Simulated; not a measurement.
# Which axis? Three views of LaBr₃

LaBr₃ in the hexagonal space group P6₃/m, a = 7.941 Å and c = 4.439 Å. The picture shows the structure after relaxing cell and atoms with PBEsol.

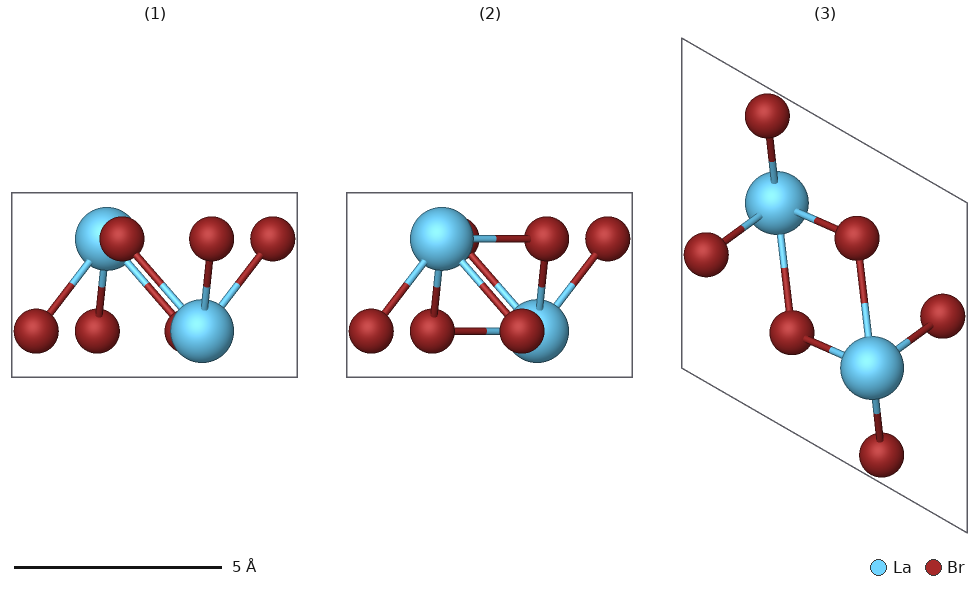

## Questions

1. Which panel looks down c?

## Answers

1. Panel (3). Down c the outline of a hexagonal cell is a rhombus with angles of 60° and 120°, 7.94 Å on a side. The other two show rectangles of 6.88 by 4.44 Å, since a and b make an angle of 120° and so one of them is seen foreshortened.

The run says nothing on whether this crystal structure is the stable one.

Run time: 48 s on 1 thread of Arm Neoverse V2, shared host (cell relaxation, PBEsol, LaBr3, 8 atoms, k-mesh 4×4×6, cutoff 420 eV).
